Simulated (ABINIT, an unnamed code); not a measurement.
# Excitons of AgBr (Fm-3m) on ever denser meshes, part 3 of 3

How far does the k mesh set the exciton binding of AgBr (Fm-3m)?

ABINIT 10.8.3 and the unnamed code; PBE and many-body steps on it, plane waves. Known limits of the many-body steps: not at the basis limit; d shell near the gap, gap tends to lie low; no spin-orbit coupling; coarse k mesh; bindings not settled in the k mesh.

So far. Step 12 (Empty states on the mesh, 8×8×8 mesh, 27 bands): On this mesh the gap is 0.757 eV.

The database entry behind the starting cell differs from later determinations by our own check (about 0.6 % short of the room-temperature cell), so it need not match the best structure at ambient conditions.

## (13) Denser, shifted k mesh (8×8×8)

This step: Bethe-Salpeter equation on PBE with a scissors shift, plane waves, norm-conserving pseudopotentials.

run.abi reads:

```
acell 3*1.0 Angstrom
rprim 
  -0.000000000000 2.870150000000 2.870150000000
  2.870150000000 0.000000000000 2.870150000000
  2.870150000000 2.870150000000 0.000000000000
ntypat 2
znucl 47 35
natom 2
typat 1 2
xred 
  0.000000000000 0.000000000000 0.000000000000
  0.500000000000 0.500000000000 0.500000000000
pp_dirpath "pseudos"
pseudos "Ag.upf, Br.upf"
ecut 37
ngkpt 8 8 8
nshiftk 1
shiftk 0.11 0.21 0.31
kptopt 3
chksymbreak 0
istwfk *1
occopt 1
irdwfk 1
optdriver 99
bs_calctype 1
mbpt_sciss 0.917 eV
bs_loband 8
nband 15
bs_exchange_term 1
bs_coulomb_term 21
bs_coupling 0
bs_algorithm 2
bs_freq_mesh 0 10 0.1 eV
zcut 0.15 eV
ecuteps 3
ecutwfn 18.5
inclvkb 2
mdf_epsinf 6.13
irdden 1
bs_haydock_niter 300
bs_haydock_tol -0.02 0
indata_prefix "in"
outdata_prefix "out"
tmpdata_prefix "tmp"
```

Command:

```
> OMP_NUM_THREADS=1 mpirun -n 8 abinit run.abi > log
```

Numbers of over 12 decimals in the logs are rounded to 6 here.

What it wrote:

```text
.Version 10.8.3 of ABINIT. v10.8.2 released Aug 2026.

 Symmetries : space group Fm -3 m (#225); Bravais cF (face-center cubic)
[... echo of the input left out ...]
== DATASET  1 ==================================================================
-   mpi_nproc: 8, omp_nthreads: 1 (-1 if OMP is not activated)

--- !DatasetInfo
iteration_state: {dtset: 1, }
dimensions: {natom: 2, nkpt: 512, mband: 15, nsppol: 1, nspinor: 1, nspden: 1, mpw: 1243, }
cutoff_energies: {ecut:  18.5, pawecutdg:  -1.0, }
[...]
0.1000   4.7497   0.0057   4.1338   0.0031   4.5826   0.0047
   0.2000   4.7554   0.0114   4.1369   0.0062   4.5873   0.0095
[...]
0.8000   4.8736   0.0495   4.2006   0.0262   4.6847   0.0404
   0.9000   4.9088   0.0571   4.2192   0.0299   4.7134   0.0463

== END DATASET(S) ==============================================================
================================================================================

 -outvars: echo values of variables after computation  --------
           etotal      0.0000000000E+00
            nband          15
             nkpt         512
          spgroup         225
 [... the other variables as echoed above ...]

 Calculation completed.
```

Numbers from this step:

```yaml
direct_gap_of_the_transition_levels: 3.539 eV
transitions_in_the_window: 6144
coulomb_term_of_one_mesh_cell: 0.2306 eV
```

## (14) Screening cutoff above the file's

run.abi: that of step 13 with these lines changed.

```diff
@@ -15,6 +15,6 @@
 ecut 37
-ngkpt 8 8 8
+ngkpt 4 4 4
 nshiftk 1
-shiftk 0.11 0.21 0.31
-kptopt 3
+shiftk 0 0 0
+kptopt 1
 chksymbreak 0
@@ -26,17 +26,14 @@
 mbpt_sciss 0.917 eV
-bs_loband 8
+bs_loband 11
 nband 15
 bs_exchange_term 1
-bs_coulomb_term 21
+bs_coulomb_term 11
 bs_coupling 0
-bs_algorithm 2
-bs_freq_mesh 0 10 0.1 eV
+bs_algorithm 1
+bs_freq_mesh 0 7 0.05 eV
 zcut 0.15 eV
-ecuteps 3
+ecuteps 16.5
 ecutwfn 18.5
 inclvkb 2
-mdf_epsinf 6.13
-irdden 1
-bs_haydock_niter 300
-bs_haydock_tol -0.02 0
+irdscr 1
 indata_prefix "in"
```

What it wrote:

```text
.Version 10.8.3 of ABINIT. v10.8.2 released Aug 2026.

 Symmetries : space group Fm -3 m (#225); Bravais cF (face-center cubic)
[... echo of the input left out ...]
== DATASET  1 ==================================================================
-   mpi_nproc: 8, omp_nthreads: 1 (-1 if OMP is not activated)

--- !DatasetInfo
iteration_state: {dtset: 1, }
dimensions: {natom: 2, nkpt: 8, mband: 15, nsppol: 1, nspinor: 1, nspden: 1, mpw: 1243, }
cutoff_energies: {ecut:  18.5, pawecutdg:  -1.0, }
electrons: {nelect:   2.60000000E+01, charge:   0.00000000E+00, occopt:   1.00000000E+00, tsmear:   1.00000000E-02, }

 Exciton: Calculation of dielectric properties by solving the Bethe-Salpeter equation
 in frequency domain and reciprocal space on a transitions basis set.
 Based on a program developed by L. Reining, V. Olevano, F. Sottile,
 S. Albrecht, and G. Onida. Incorporated in ABINIT by M. Giantomassi.

.Using double precision arithmetic ; gwpc =  8

[... cell and pseudopotentials left out ...]
--------------------------------------------------------------------------------

 ==== K-mesh for the wavefunctions ====
 Number of points in the irreducible wedge :     8
[... list of points left out ...]
 Together with 48 symmetry operations and time-reversal symmetry
 yields    64 points in the full Brillouin Zone.

 ==== Q-mesh for the screening function ====
 Number of points in the irreducible wedge :     8
[... list of points left out ...]
 Together with 48 symmetry operations and time-reversal symmetry
 yields    64 points in the full Brillouin Zone.

 vcoul_init : cutoff-mode = AUXILIARY_FUNCTION
 q-points for optical limit:   1
     1)      0.000010    0.000020    0.000030
 setmesh: FFT mesh size selected  =    24x   24x   24
[...]
q = (  0.863224  0.863224  0.000000) [r.l.u.]
 Number of electrons calculated from density =   25.9700; Expected =   26.0000
 average of density, n =  0.081382
 r_s =    1.4315
 omega_plasma =   27.5183 [eV]

. Writing resonant excitonic Hamiltonian on file out_BSR; file size=   0.00 [Gb].
 Direct diagonalization of the resonant excitonic Hamiltonian, Matrix size= 384
. Using LAPACK sequential version.
 Excitonic eigenvalues in eV up to n=   32
   3.11899   3.11914   3.11924   4.06807   4.07810   4.07941   4.08769   4.09377
   4.15277   4.16208   4.16211   4.16657   4.16698   4.16732   4.19722   4.19725
   4.19833   4.19858   4.19868   4.25649   4.25675   4.27054   4.27296   4.27303
   4.27554   4.28265   4.28268   4.36591   4.39649   4.40586   4.45718   4.49132

 First excitonic eigenvalue=    3.12 [eV]
 Last  excitonic eigenvalue=   12.40 [eV]

 GW  direct gap       3.52  0.00 [eV]
 EXC direct gap       3.12  0.00 [eV]
 EXC binding energy   0.40  0.00 [eV]

 Excitonic eigenvalues up to the GW energy gap [eV]
  1 (  3.12  0.00)
  2 (  3.12  0.00)
  3 (  3.12  0.00)

 Macroscopic dielectric function:
 omega [eV] <KS_RPA_nlf>  <GW_RPA_nlf>  <BSE>
   0.0000   5.0934   0.0000   4.3334   0.0000   4.8095   0.0000
   0.0500   5.0941   0.0042   4.3337   0.0021   4.8100   0.0032
   0.1000   5.0962   0.0084   4.3348   0.0042   4.8116   0.0065
[...]
0.4000   5.1387   0.0347   4.3560   0.0172   4.8442   0.0265
   0.4500   5.1509   0.0393   4.3621   0.0194   4.8536   0.0300

 Writing KS-RPA macroscopic dielectric function without local fields to file: out_RPA_NLF_MDF
 Writing GW-RPA macroscopic dielectric function without local fields to file: out_GW_NLF_MDF
 Writing EXC Macroscopic dielectric function to file: out_EXC_MDF

== END DATASET(S) ==============================================================
================================================================================

 -outvars: echo values of variables after computation  --------
           etotal      0.0000000000E+00
            nband          15
             nkpt           8
          spgroup         225
 [... the other variables as echoed above ...]

 Calculation completed.
```

The run ended normally, though the input holds a fault or crude settings.

The fault put into this input: screening cutoff above the file's.

## (15) The runs together

| run | mesh | transitions | broadening (eV) | direct gap (eV) | lowest state (eV) | binding (eV) | mesh cell's term (eV) | tallest peak (eV) | height |
| --- | --- | --- | --- | --- | --- | --- | --- | --- | --- |
| excitons | 4×4×4 | 1024 | 0.15 | 3.521 | 3.116 | 0.405 | 0.414 | 4.10 | 18.6 |
| triplet (no exchange term) | 4×4×4 | 1024 | 0.15 | 3.521 | 3.098 | 0.423 | 0.414 | - | - |
| beyond Tamm-Dancoff | 4×4×4 | 1024 | 0.15 | 3.521 | 3.120 | 0.401 | 0.414 | 4.05 | 18.6 |
| model screening | 4×4×4 | 1024 | 0.15 | 3.521 | - | - | 0.461 | 4.10 | 17.1 |
| denser, shifted k mesh (6×6×6) | 6×6×6 | 3456 | 0.15 | 3.557 | - | - | 0.308 | 4.80 | 12.1 |
| denser, shifted k mesh (8×8×8) | 8×8×8 | 6144 | 0.15 | 3.539 | - | - | 0.231 | 4.70 | 12.3 |

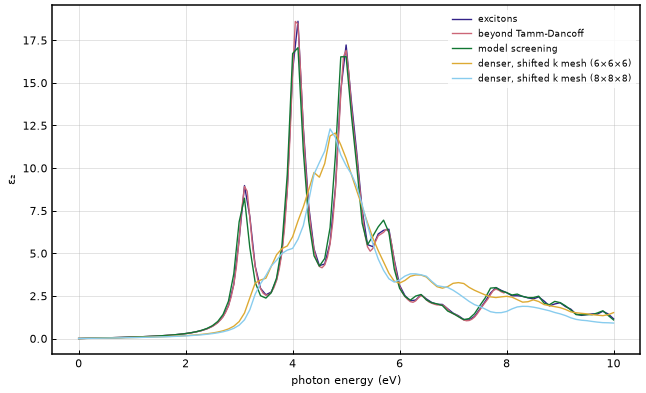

The spectra of the runs.

## (16) Summary of results

- excitons: lowest state 3.116 eV (not settled in the k mesh)
- triplet (no exchange term): lowest state 3.098 eV (not settled in the k mesh)
- beyond Tamm-Dancoff: lowest state 3.120 eV (not settled in the k mesh)
- model screening: tallest peak 4.1 eV
- denser, shifted k mesh (6×6×6): tallest peak 4.8 eV
- denser, shifted k mesh (8×8×8): tallest peak 4.7 eV

**Reading.** On the 4×4×4 mesh the lowest exciton lies at 3.116 eV, 0.405 eV below the direct gap; one cell of the mesh carries a screened Coulomb term of 0.41 eV, so this binding is not shown settled. The rigid shift leaves the direct gap −0.20 eV from the G0W0 value, so all exciton energies with it are off by about as much; bindings are little touched. Triplet (no exchange term), against «excitons (4×4×4)»: the lowest state moves by −0.018 eV (keys changed: bs_exchange_term and bs_freq_mesh). Triplets are dark. Beyond Tamm-Dancoff, against «excitons (4×4×4)»: the lowest state stays within 0.01 eV (keys changed: bs_coupling and bs_freq_mesh). Model screening, against «excitons (4×4×4)»: the tallest peak stays (keys changed: bs_coulomb_term, bs_algorithm, irdscr, mdf_epsinf, irdden, bs_haydock_niter and bs_haydock_tol). Denser, shifted k mesh (6×6×6), against «model screening (4×4×4)»: the tallest peak goes from 4.10 eV to 4.80 eV (keys changed: ngkpt, shiftk, kptopt and ecuteps). Denser, shifted k mesh (8×8×8), against «denser, shifted k mesh (6×6×6)»: the tallest peak goes from 4.80 eV to 4.70 eV (keys changed: ngkpt, bs_loband and the band window). For «beyond Tamm-Dancoff» the program prints the energy to 0.01 eV alone, so further digits and smaller shifts mean nothing. A rigid shift treats all transitions alike. In the G0W0 table the openings from the upper filled bands to the empty bands at the same k run from +0.74 to +1.43 eV (median +1.28), where the shift is +0.92 eV, so peaks stand off by such differences. Lines within a few meV of each other can be one level split by numerical noise, or distinct levels. Screening is static and electronic alone, and only transitions inside the band window count. The 4×4×4 mesh is coarse for this cell, which bears on the long-range parts of exchange and screening. A d shell, filled or nearly so, lies near the gap. One-shot GW converges very slowly in bands there, not always from below, and on a semilocal start the gap tends to come out low; starts rich in exact exchange can overshoot instead. The many-body steps are scalar-relativistic: spin-orbit coupling is not in them.

[Paths, hosts, dates, memory and timing lines, banners, echoed tables and standing remarks are left out of the program output.]

[Logs are printed without paths, hosts, clocks, repeated set-up lines and the standing remarks that a program may print on its own settings, such as how far it seeks lower states.]

[Runs of the session that timed out or met a known fault of the program may be left out.]

[Hosts, paths, dates, database ids (printed as entryN), source tags and the programs' standing remarks are cut or masked in the printed files.]

[G0W0 gaps are taken among the corrected bands and points alone; a level outside them can change the order at an edge.]

[Where the unnamed code stands beside ABINIT at settings called matched, ABINIT's density can come from a denser mesh and the files from another edition; pairs whose starting gaps differed by over 0.03 eV were left out, so agreement reads better than it is.]
